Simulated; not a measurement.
Run report: As₃H₃ (charge +5), single-point calculation

As₃H₃ (cyclo-(AsH)3), charge +5, multiplicity 2, computed with UHF, mp2/cc-pVTZ.

Some settings of this run were made unusual or wrong on purpose. The geometry comes from this level: PBE-D4/def2-SVP. Figures and captions count atoms from 1; the log counts them from 0 in places.

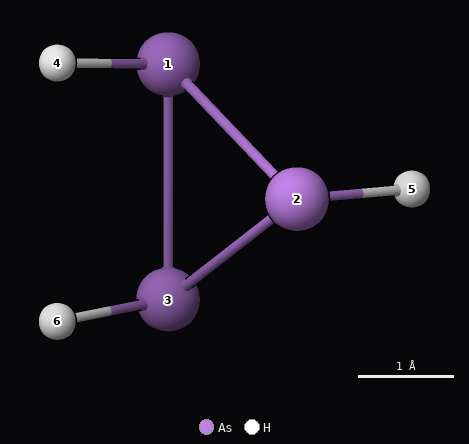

Fig. 1: The input geometry (ball-and-stick view, seen on its broad side; atoms are numbered from 1 in the order of the input). Bond lengths as drawn: As–As 2.47 to 2.49 Å and As–H 1.54 to 1.55 Å.

The input:
```yaml
crystal:
  periodic: [false, false, false]
  atoms:
    - {symbol: As, position_ang: [-0.263293, 1.433068, 0.159194]}
    - {symbol: As, position_ang: [0.940017, -0.384796, -1.009043]}
    - {symbol: As, position_ang: [-1.127745, -0.903786, 0.245250]}
    - {symbol: H, position_ang: [0.640167, 1.274263, 1.401767]}
    - {symbol: H, position_ang: [0.119483, -0.128150, -2.293429]}
    - {symbol: H, position_ang: [-0.308619, -1.290609, 1.496251]}
basis:
  gaussian: {orbitals: cc-pVTZ, final_grid: {core_spheres: 5, valence_spheres: 4, degree: 11}}
total_charge: 5
magnetization: {spin_polarized: true, initial_magnetization: 1}
hamiltonian: {xc: {name: HF}}
correlation: {method: mp2}
output: {forces: true}
```

Launch command:
```bash
dft run in.yaml --threads 4 --pin off --events-out ev --progress --plain --max-ram 3916MiB
```

What the program printed:
```
Functional definition: HF
  name "HF"
  cite "Fock, Z. Phys. 61, 126 (1930) doi:10.1007/BF01340294"
  parent pbe
  exchange = exact_x
  correlation = 0
1087 factors; integrals over basis functions are off by at most 7.5e-4 eV
mean field evaluation 1: about -182331.1981 eV, gradient 2.7e1 eV
mean field evaluation 2: about -182331.2106 eV, gradient 2.7e1 eV
mean field evaluation 4: about -182335.5868 eV, gradient 2.5e0 eV
mean field evaluation 8: about -182335.9852 eV, gradient 1.1e0 eV
mean field evaluation 16: about -182336.6443 eV, gradient 7.7e-2 eV
mean field evaluation 32: about -182336.6313 eV, gradient 2.3e-1 eV
mean field evaluation 64: about -182336.6444 eV, gradient 9.8e-2 eV
mean field evaluation 96: about -182336.1435 eV, gradient 1.8e0 eV
mean field evaluation 128: about -182335.4904 eV, gradient 3.5e0 eV
mean field evaluation 160: about -182335.8572 eV, gradient 1.7e-1 eV
mean field evaluation 192: about -182335.8400 eV, gradient 1.8e-1 eV
mean field -182336.64475390 eV, -6700.7481024892 hartree, gradient 2.2e-6 eV, S^2 1.965682; 15 other end points of the search recorded, 0 dependent functions left out
27 core orbitals not correlated: weight in the atoms' cores, before any rotation towards them, 1.000 or more for the frozen orbitals, at most 0.000 for the correlated occupied ones
reference -182336.64475390 eV, -6700.7481024892 hartree; 22, 21 occupied and 122, 123 virtual orbitals, 1087 factors
second order -12.30797427 eV of doubles, -0.00000000 eV of singles
the calculation of the forces begins
Total energy: -182348.95272818 eV, -6701.2004122011 hartree
Atom 0 at    -0.263293     1.433068     0.159194 Å, force     0.763574     4.289152     0.967515 eV/Å
Atom 1 at     0.940017    -0.384796    -1.009043 Å, force     1.194928    -0.578000    -3.717768 eV/Å
Atom 2 at    -1.127745    -0.903786     0.245250 Å, force    -2.187396    -3.681122     1.257426 eV/Å
Atom 3 at     0.640167     1.274263     1.401767 Å, force     0.019091     1.220244     1.766941 eV/Å
Atom 4 at     0.119483    -0.128150    -2.293429 Å, force     0.944235    -0.427878    -2.117442 eV/Å
Atom 5 at    -0.308619    -1.290609     1.496251 Å, force    -0.734433    -0.822395     1.843329 eV/Å
Dipole moment:     0.189737    -0.062190     0.228608 e Å
```

Outcome:

- outcome: converged
- total energy: −182348.9527 eV
- mean-field energy: −182336.6448 eV
- ⟨S²⟩: 1.966
- SCF solution under orbital rotations: stable
- largest force (length of the vector): 4.463 eV/Å
- hardware: 4 threads of Intel Xeon @ 2.50GHz, 15 GiB of memory available, shared host
- wall time: 85 s (CPU time 5.4 min)
- peak memory: 0.85 GiB

What went wrong:

This input holds a deliberate fault: charge. The run converged all the same; its numbers are those of the faulty input and shouldn't be used. ⟨S²⟩ is 1.97 against 0.75 for a pure state: the solution is spin-contaminated.
